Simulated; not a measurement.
# Cu_Zr (−2) in a 96-atom cell of ZrO2 (P2_1/c), part 2 of 2

One charge state (−2) of a substitutional impurity in ZrO2 (P2_1/c), run in a cell of 96 host atoms with 1 Zr taken out and 1 Cu put in.

Plane-wave PAW DFT, r2SCAN; relaxation and single points of a defect supercell at fixed charge in a uniform background.

So far: Set-up; Geometry, r2SCAN.

### Step 2. Geometry, r2SCAN (continued)

Level of this step: plane-wave PAW DFT, r2SCAN; relaxation of all atoms of a defect supercell at fixed charge in a uniform background; PAW set soft_1.

The steps of the relaxation:

| step | energy less that of the first step (eV) | largest force component (eV/Å) |
| --- | --- | --- |
| 1 | 0.0000 | 3.2476 |
| 2 | -2.0515 | 1.3703 |
| 3 | -3.0378 | 0.5796 |
| 4 | -3.1007 | 0.7801 |
| 5 | -3.2014 | 0.1142 |
| 6 | -3.2080 | 0.0672 |
| 7 | -3.2110 | 0.0519 |
| 8 | -3.2114 | 0.0120 |
| 9 | -3.2114 | 0.0120 |

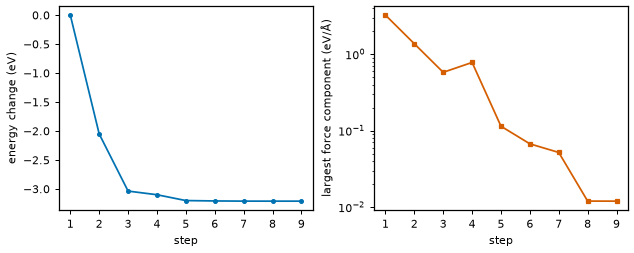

Energy and largest force along the relaxation.

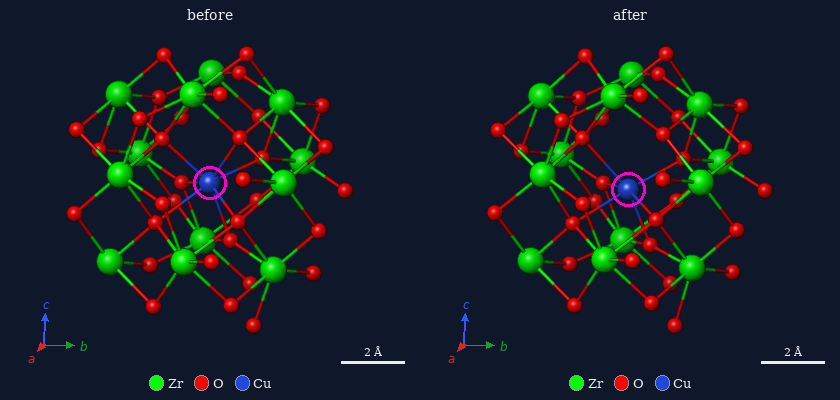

Before and after: the atoms that start within 5 Å of the centre. Cu88, which moves most, is ringed if it is among them.

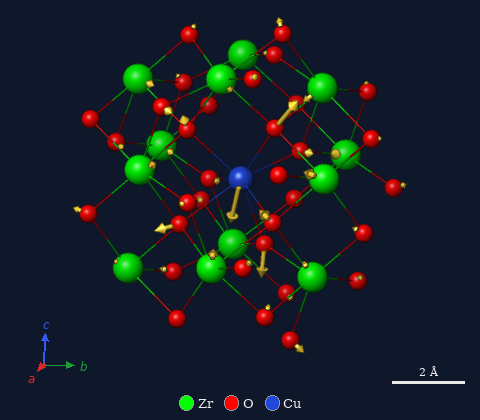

Displacements in the relaxation from the typed sites near the centre, exaggerated, the mean shift taken out; the longest in the cell stands for 0.26 Å.

The atoms that moved most (Å, from the sites as typed, ahead of the random displacement, the mean shift of all atoms taken out):

| atom | dx | dy | dz | length |
| --- | --- | --- | --- | --- |
| Cu88 | -0.119 | -0.055 | -0.229 | 0.264 |
| O93 | 0.136 | 0.125 | 0.162 | 0.246 |
| O77 | -0.036 | -0.014 | -0.165 | 0.169 |
| O58 | 0.051 | -0.101 | -0.028 | 0.117 |
| O91 | -0.066 | -0.065 | 0.041 | 0.101 |
| Zr86 | -0.058 | -0.076 | 0.012 | 0.097 |
| Zr38 | 0.070 | -0.038 | 0.011 | 0.080 |
| O68 | 0.041 | -0.014 | 0.059 | 0.073 |

The largest force component ends at 0.0120 eV/Å, within the tolerance of 0.02 eV/Å. The energy fell by 3.21 eV, counted from the randomly displaced start.

Neighbours of Cu88 at the end:

| atom | distance (Å) |
| --- | --- |
| O24 | 1.923 |
| O77 | 2.091 |
| O91 | 2.100 |
| O90 | 2.139 |
| O58 | 2.288 |
| O68 | 2.377 |
| O93 | 2.756 |
| Zr1 | 3.098 |

### Step 3. Single point on the relaxed structure

Defect states can disperse in a cell of this size, so the energy is taken again at a 2×2×2 shifted mesh, on the relaxed structure. This run also reports how far each state near the gap is spread, and the spin density at the nuclei.

The sampling is now a 2×2×2 shifted mesh.

Input file qm2_M1.point/input.yaml:

```yaml
crystal:
  checkpoint: "../qm2_M1.relax.run"
  host: checkpoint
total_charge: -2
basis:
  ecutwfc: 500
  xc_grid: 2
hamiltonian:
  xc: r2scan
  pseudopotentials: { kind: paw, paw: { folder: soft_1 } }
kpoints:
  mp_grid: { grid: [2, 2, 2], shift: [0.5, 0.5, 0.5] }
magnetization:
  spin_polarized: true
  initial_magnetization: 1
  spin_locking: { lock_magnetization: hard }
scf:
  occupations: { method: fermi_dirac, width: 0.01 }
  max_iter: 60
output:
  forces: true
  eigenvalues: true
  charged_corrections:
    epsilon: [[5.41, 0.0, 0.17], [0.0, 5.46, 0.0], [0.17, 0.0, 5.06]]
    static_epsilon: [[24.57, 0.0, 1.56], [0.0, 22.75, 0.0], [1.56, 0.0, 17.9]]
    defect_position: [0.638072, 0.521056, 0.60488]
  eigenstates: { localisation: true }
  populations: true
  efg: {}
  band_densities: [{ bands: [v1, v1] }, { bands: [c1, c1] }]
  write_density: true
  write_potential: true
  volumetric_format: npy
  elf: true
checkpoint:
  read: "../qm2_M1.relax.run"
  write: "../qm2_M1.point.run"
  compress: false
  write_wavefunctions: false
  write_every: 100000
```

Launch:

```console
> dft run input.yaml --threads 5 --pin off --max-ram 37683MiB --backend cuda --events-out ev --progress --plain --runs-dir out
```

Numbers of over 12 decimals in the logs are rounded to 6 here.

Log:

```text
[...]
crystal.checkpoint: the structure is that of <dir>, a `relax` run, at its step 9: its result, under r2scan at a charge of -2 e; 96 atoms read, 1 with a starting moment; crystal.structure_sha256 for this input is
Zr: output.efg is read without spin–orbit coupling, which moves field gradients at and beside such atoms by some per cent and up to a factor of two; PAW files take it under magnetization.noncollinear and magnetization.spin_orbit
[...]
concurrent solve slots: 4 of 5 are kept, ahead of what memory takes: no pass of the eigensolver takes more rounds on 4
[...]
GPU FFT provider: cuFFT
GPU libraries: cuBLAS 13.8.2, cuFFT 12.4.0, cuSOLVER 12.3.4
Crystal: 96 atoms, lattice volume = 1132.759 Å³
Basis set: ecut = 500 eV, 28759 PW (Γ), exchange–correlation on 160×160×160 points (8 copies of the dense FFT grid, shifted against one another)
Bands: 485, of which v1, the nominal top of the filled ones, is band 389 counted from 1 (388 counted from 0)
Symmetry: 1 space group operations
[...]
k-points: 4 of 8 (time reversal used)
[...]
Stability of the state it starts from, as read at its close in the collinear treatment: not read, because the mixer in use, unlike msr1, does not test its closes by its own steps (another_mixer); its run was given moments
Starting moments: Σ|m| = 1 μB on 1 of 96 sites; this step starts from the density that it was given
[...]
GPU buffer pool allocated for 512000 grid points (all kernels)
[...]
SCF iter   5: F=-173227.169453 eV  HF=-173227.169453 eV  |F-HF|=9.28e-9  |Δ(HF+E_count)|=   5.13e-8  Δρ=1.10e-6 (↑1.05e-6 ↓1.10e-6)  dr2=2.96e-8  dr2_τ=4.84e-10  dr2_m=1.34e-10  M=1.000 μB ∫|m|=1.109 μB  ethr=1.29e-11  ⟨swp⟩=11.2  Hψ=23862  notcnv=0
SCF 1 converged in 5 iterations: F = -173227.169453 eV  dr2 = 2.96e-8
[...]
this state was not tested for a lower state beside it, because the mixer in use, unlike msr1, does not test its closes by its own steps (another_mixer; see scf.mixing.algorithm and scf.lower_state_search)
SCF converged after 5 iterations
Magnetization: 1.0000 μB (389.0000 up, 388.0000 down)
Absolute magnetization: 1.1042 μB (∫|ρ↑−ρ↓|, with the PAW one-centre terms)
[...]
Per-site moments (μB) at R_I (Å): [(-0.00147551, 0.828024), (-3.288580413156565e-5, 0.846053), (9.439045840330567e-5, 0.847693), [... 93 left out ...]
Free energy (F): -173227.169453 eV
[...]
Internal energy: -173227.169453 eV  (E = F + TS)
E sigma→0 (E₀):  -173227.169453 eV
Fermi energy:    11.727369 (↑ 12.397057, ↓ 11.727369) eV
[...]
--- Forces (eV/Å), atoms counted from 1 ---
  atom   1  Zr     0.00509612     0.00920855     0.00069201
  atom   2  Zr    -0.00150403    -0.00449700     0.00083070
  [... 21 atoms left out ...]
  atom  24  O     -0.00372890    -0.00685064     0.00575535
  [... 33 atoms left out ...]
  atom  58  O      0.00275599     0.00179599    -0.00077196
  [... 9 atoms left out ...]
  atom  68  O      0.00242915     0.00307887     0.00502033
  [... 8 atoms left out ...]
  atom  77  O     -0.00978598     0.00441354    -0.00644625
  [... 8 atoms left out ...]
  atom  86  Zr    -0.00096960     0.00541322     0.00679976
  [... 1 atom left out ...]
  atom  88  Cu    -0.00311980     0.01253691    -0.00484286
  [... 1 atom left out ...]
  atom  90  O      0.00989885    -0.00860004    -0.00572368
  atom  91  O     -0.00076382    -0.00687027     0.00041897
  [... 1 atom left out ...]
  atom  93  O      0.00094673    -0.00145462    -0.00018813
  [... 3 atoms left out ...]
  max |Σ_I F_I| component: 1.13e-3 eV/Å
--- PAW observables at the nuclei: V_zz in 10²¹ V/m², potentials from the cell's mean, atoms counted from 1 ---
  atom   1  Zr V_zz =    +6.241660   η = 0.6052   by run symmetry: allowed
            electrostatic potential = -5924.551476 V   contact ρ = 508398.996095 e/Å³   contact ρ_s (e/Å³): all electrons -0.048745, valence -0.051037
  [... 44 lines on atoms farther from the defect left out ...]
  atom  24  O  V_zz =    +4.370112   η = 0.3568   by run symmetry: allowed
[...]
atom  58  O  V_zz =    +1.628551   η = 0.2966   by run symmetry: allowed
[...]
atom  68  O  V_zz =    +0.971552   η = 0.5080   by run symmetry: allowed
[...]
atom  77  O  V_zz =    +1.521658   η = 0.1697   by run symmetry: allowed
[...]
atom  86  Zr V_zz =    +4.960437   η = 0.9168   by run symmetry: allowed
[...]
atom  88  Cu V_zz =   +23.253201   η = 0.2854   by run symmetry: allowed
[...]
atom  90  O  V_zz =    +2.344413   η = 0.3160   by run symmetry: allowed
[...]
atom  91  O  V_zz =    +2.603620   η = 0.1904   by run symmetry: allowed
[...]
atom  93  O  V_zz =    -3.468045   η = 0.2876   by run symmetry: allowed
[...]
F Makov-Payne    = n/a  (the rows are of the electrons' constant alone; dft place-levels tells what screens the charge)
[...]
--- Band table (eV; the first three rows and the last of 8) ---
[...]
[... further k-points left out ...]
--- Löwdin populations: 96 sites ---
  site symbol       q [e]    m [muB]
     0     Zr     10.4910    -0.0068
     1     Zr     10.4720    -0.0001
  [... 21 atoms left out ...]
    23      O      6.7653     0.1268
  [... 33 atoms left out ...]
    57      O      6.7626     0.0159
  [... 9 atoms left out ...]
    67      O      6.7779     0.0174
  [... 8 atoms left out ...]
    76      O      6.7386     0.0693
  [... 8 atoms left out ...]
    85     Zr     10.4542     0.0024
  [... 1 atom left out ...]
    87     Cu     17.7096     0.6437
  [... 1 atom left out ...]
    89      O      6.7658     0.0273
    90      O      6.8086     0.0793
  [... 1 atom left out ...]
    92      O      6.7336    -0.0005
  [... 3 atoms left out ...]
  spilling = 0.004265 (of n_electrons = 777.000000)
--- Band densities, each state counted as filled ---
  window                                       electrons  max residual (eV)  cut levels
  bands: [v1, v1]                    1.000000 + 1.000000             1.3e-4           0
  bands: [c1, c1]                    1.000000 + 1.000000             5.1e-5           0
```

Run time: 33 s. Hardware: 1 × NVIDIA H100 80GB HBM3 with 5 threads of AMD EPYC 7R13 (Zen 3), shared host; peak memory 4.1 GiB; 2.2 min of CPU time.

Under r2SCAN at a 2×2×2 shifted mesh the largest force component on this structure is 0.01 eV/Å.

States next to the filling edge at the first k-point, on the run's own zero (eigenstates.tsv). The participation number counts the atoms that a state is spread over, of 96; bands count from 0.

| spin | band | energy (eV) | occupation | participation | largest share on | share |
| --- | --- | --- | --- | --- | --- | --- |
| down | 382 | 9.720 | 1.00 | 12.0 | Cu88 | 0.21 |
| down | 383 | 9.790 | 1.00 | 26.1 | O90 | 0.11 |
| down | 384 | 9.803 | 1.00 | 28.8 | O90 | 0.11 |
| down | 385 | 9.955 | 1.00 | 5.6 | Cu88 | 0.34 |
| down | 386 | 10.315 | 1.00 | 1.8 | Cu88 | 0.75 |
| down | 387 | 11.198 | 1.00 | 2.3 | Cu88 | 0.64 |
| down | 388 | 12.256 | 0.00 | 2.1 | Cu88 | 0.68 |
| down | 389 | 14.159 | 0.00 | 53.1 | Zr4 | 0.04 |
| down | 390 | 14.269 | 0.00 | 60.2 | Zr73 | 0.04 |
| down | 391 | 14.366 | 0.00 | 57.6 | Zr4 | 0.04 |
| down | 392 | 14.443 | 0.00 | 45.7 | Zr13 | 0.05 |
| up | 383 | 9.722 | 1.00 | 13.0 | Cu88 | 0.17 |
| up | 384 | 9.779 | 1.00 | 26.0 | O96 | 0.07 |
| up | 385 | 9.806 | 1.00 | 8.2 | Cu88 | 0.31 |
| up | 386 | 9.866 | 1.00 | 13.3 | Cu88 | 0.16 |
| up | 387 | 10.272 | 1.00 | 6.4 | Cu88 | 0.32 |
| up | 388 | 10.661 | 1.00 | 3.2 | Cu88 | 0.53 |
| up | 389 | 14.158 | 0.00 | 53.5 | Zr4 | 0.04 |
| up | 390 | 14.267 | 0.00 | 60.4 | Zr73 | 0.04 |
| up | 391 | 14.364 | 0.00 | 57.8 | Zr4 | 0.04 |
| up | 392 | 14.441 | 0.00 | 45.6 | Zr13 | 0.05 |
| up | 393 | 14.489 | 0.00 | 45.6 | Zr74 | 0.06 |

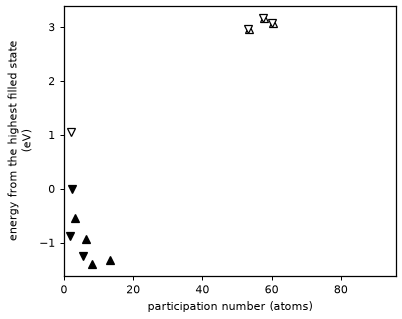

States next to the filling edge at the first k-point: energy against spread. Filled marks are occupied, open marks empty; triangles up and down are the spins.

Under r2SCAN at the first k-point of a 2×2×2 shifted mesh, the highest filled state is spin down, spread over 2 of 96 atoms, and the lowest empty one, 1.06 eV above it, is spin down, spread over 2 of 96 atoms.

Löwdin populations of the atoms near the centre, and their excess over far atoms of the same element, which can also hold differences between inequivalent host sites (the log counts sites from 0):

| atom | distance from the centre (Å) | electrons | excess |
| --- | --- | --- | --- |
| Cu88 | 0.26 | 17.710 | - |
| O90 | 2.07 | 6.766 | 0.025 |
| O24 | 2.07 | 6.765 | 0.024 |
| O91 | 2.07 | 6.809 | 0.068 |
| O68 | 2.22 | 6.778 | 0.037 |
| O77 | 2.31 | 6.739 | -0.002 |
| O58 | 2.37 | 6.763 | 0.022 |
| O93 | 2.51 | 6.734 | -0.007 |

The largest moments in the atoms' spheres: Cu88 0.69, O24 0.09, O91 0.06, O77 0.06, O90 0.02, O68 0.02 μB.

Contact couplings A = (2/3) μ0 ge μB gN μN ρs / (2S h), for each element's most abundant magnetic isotope:

| atom | isotope | distance from the centre (Å) | contact spin density (e/Å³) | A (MHz) |
| --- | --- | --- | --- | --- |
| Cu88 | 63Cu | 0.26 | -0.709 | -124.7 |
| O24 | 17O | 2.07 | 0.601 | -54.0 |
| O91 | 17O | 2.07 | 0.384 | -34.5 |
| O77 | 17O | 2.31 | 0.260 | -23.3 |
| Zr14 | 91Zr | 3.89 | 0.261 | -16.1 |
| O90 | 17O | 2.07 | 0.142 | -12.8 |
| O68 | 17O | 2.22 | 0.0916 | -8.2 |
| O58 | 17O | 2.37 | 0.0782 | -7.0 |
| Zr1 | 91Zr | 3.34 | -0.0487 | 3.0 |
| O21 | 17O | 6.02 | 0.0186 | -1.7 |

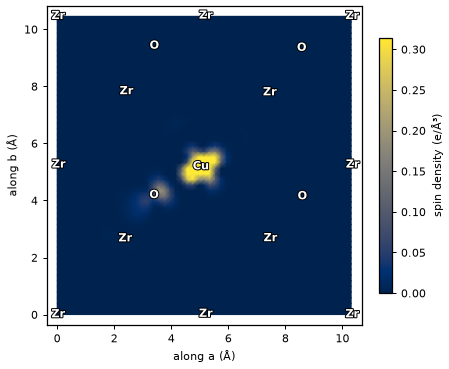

Spin density in the ab plane at fractional z = 0.605, through the centre, with atoms of Zr and O and Cu within 0.45 Å of it.

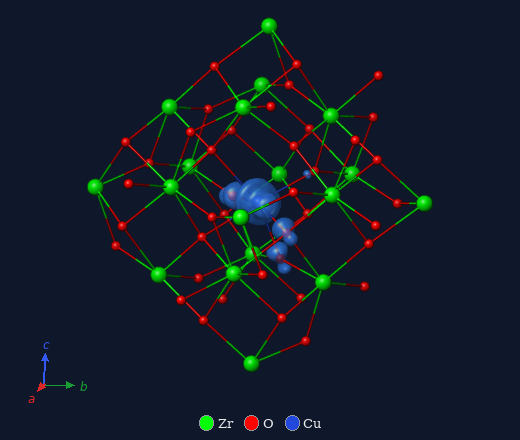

Surface of spin density = 0.07 e/Å³, which holds about 70 % of the integral of its size. Atoms within 5.5 Å of the centre are drawn.

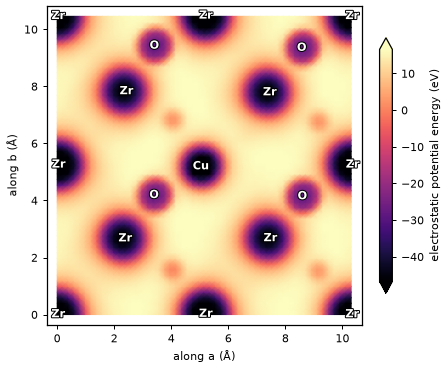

Electrostatic potential energy in the ab plane at fractional z = 0.605, through the centre, with atoms of Zr and O and Cu within 0.45 Å of it. With pseudopotentials it is smooth inside the atoms' cores, unlike the true potential.

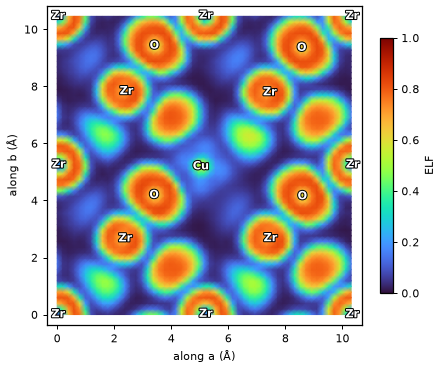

ELF in the ab plane at fractional z = 0.605, through the centre, with atoms of Zr and O and Cu within 0.45 Å of it. It is the smooth field of the valence electrons, not physical close to the nuclei.

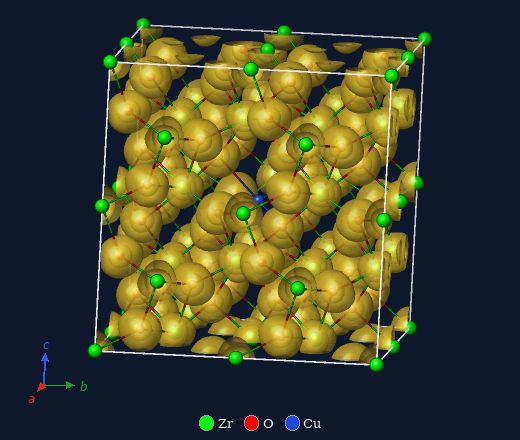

Surface of ELF = 0.76. Bonds to atoms that aren't drawn are left out.

From the caveats of place-levels on the r2SCAN run of this state at a 2×2×2 shifted mesh, each cut to its opening words:

- charge −2 (1 μB): it parts from the run at its places by a charge that spreads by about 2.8 Å along one vector (1.8 Å or more is wide), by its potential at epsilon [[5.41, 0, [...]
- charge −2 (1 μB): its displacements don't fall off away from the defect: farther atoms stand 0.017 Å off the host's places
- charge −2 (1 μB): flagged: stability check not made

### Step 4. Results

| Item | Value |
| --- | --- |
| charge | −2 |
| total moment | 1.00 μB, locked in the input |
| energy gained in the first finished relaxation of this state as set up | 3.21 eV, from the randomly displaced start |
| largest displacement from the ideal sites | 0.26 Å |
| neighbours of Cu88 | O 1.92, O 2.09, O 2.10, O 2.14, O 2.29, O 2.38 Å |
| correction by place-levels, image charge and alignment (r2SCAN) | 0.57 eV |
| move of Cu88 off its site | 0.26 Å |
| highest filled state at the first k-point | spin down, spread over 2 of 96 atoms |
| lowest empty state at the first k-point | 1.06 eV above it, spin down, spread over 2 of 96 atoms |
| largest moment in an atom's sphere | 0.69 μB on Cu88 |
| largest contact hyperfine coupling | -125 MHz (63Cu, Cu88) |

At charge −2 the cell relaxes by 3.21 eV from its start (a figure that depends in part on that start) in its first finished relaxation; after the last one (r2SCAN) atoms stand up to 0.26 Å from the ideal sites; at the first k-point the highest filled state is spread over 2 of 96 atoms and the lowest empty one lies 1.06 eV above it. place-levels (r2SCAN) holds charge −2 at 1 μB, and puts (−1/−2) at 1.43 eV above the valence top, with a gap of 4.16 eV. The energy fell by 3.211 eV from the randomly displaced start; against the sites as typed, Cu88 ends farthest off, by 0.26 Å, once the mean shift is taken out. Against a neutral run at the same places, place-levels reads the difference in charge as wide (2.78 Å where it is widest against the cell, wide from 1.76 Å); the carrier so read can be that of either run. What this leaves open: r2SCAN makes the gap too small and tends to spread out bound carriers.

[Logs are printed without paths, hosts, clocks, repeated set-up lines and the standing remarks that a program may print on its own settings, such as how far it seeks lower states.]

[Hosts, paths, dates, database ids (printed as entryN), source tags and the programs' standing remarks are cut or masked in the printed files.]

[A defect's name tells the site on which it was built; relaxed atoms can leave that site.]

[For some hosts the program warned that the k-mesh of the response run may be too coarse for force constants and the static dielectric constant; such warnings are not shown here.]
